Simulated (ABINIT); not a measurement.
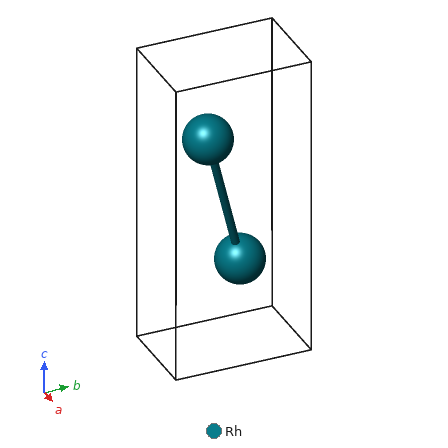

System: Rh, space group P6_3/mmc (No. 194). The picture shows the conventional cell.

Starting cell:
```
Rh
1.0
     2.73098    0.00000    0.00000
    -1.36549    2.36510    0.00000
     0.00000    0.00000    4.42849
Rh
2
Cartesian
  0.0000 1.5767 1.1071
  1.3655 0.7884 3.3214
```

Method: plane-wave DFT, no spin polarisation; energies at scaled volumes of the given cell, shape and fractions fixed, counted from the fit's minimum, third-order Birch-Murnaghan fit (ABINIT 10.8.3). Level: PBEsol.

- k mesh: 11×11×6
- occupations: Fermi–Dirac
- smearing width: 0.05 eV
- potentials: PseudoDojo NC SR PBEsol v0.4.1 standard
- wave cutoff: 1197 eV

What does the calculation give for the energy and pressure against volume? The volume takes the values 13.44, 13.73, 14.02, 14.30, 14.59, 14.87, 15.16 Å³/atom.

A third-order Birch–Murnaghan fit gives V0 = 13.58 Å³/atom, B0 = 293 GPa and B′ = 5.2. The energy rises from 1 meV/atom at volume 13.44 Å³/atom to 134 meV/atom at 15.16 Å³/atom. The pressure falls from 2.84 GPa at volume 13.44 Å³/atom to −24.39 GPa at 15.16 Å³/atom, and changes sign near 13.58 Å³/atom.

| volume (Å³/atom) | energy (meV/atom) | pressure (GPa) |
| --- | --- | --- |
| 13.44 | 1 | 2.84 |
| 13.73 | 2 | −3.30 |
| 14.02 | 12 | −8.70 |
| 14.30 | 32 | −13.44 |
| 14.59 | 59 | −17.59 |
| 14.87 | 94 | −21.22 |
| 15.16 | 134 | −24.39 |

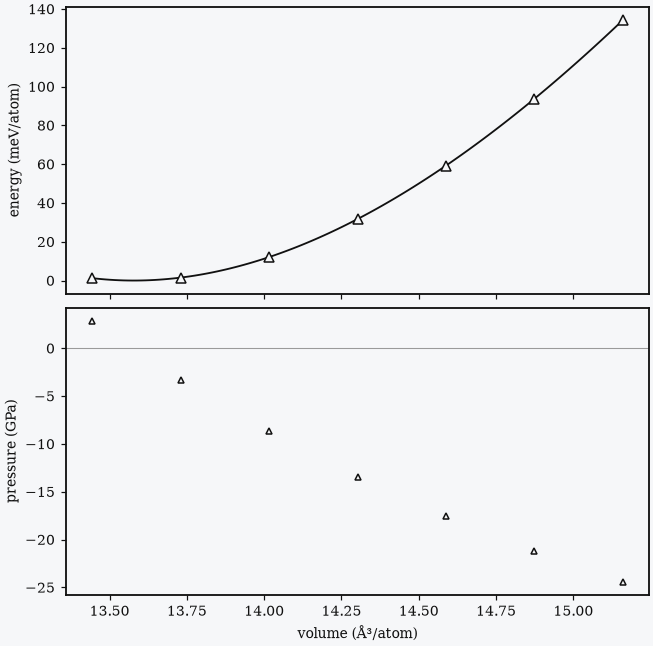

Limits of the calculation: pressures at fixed basis lie under the slope of the energies; shape and atomic fractions are frozen while scaling, which makes layered, chain and framework solids too stiff.

The PBEsol equation of state behind this (2 atoms in its input) took 5.2 min of wall time on one thread of AMD EPYC 9R45 (Zen 5). Command: `abinit run.abi > log 2>&1`. The host was shared with other jobs, which can slow a run.
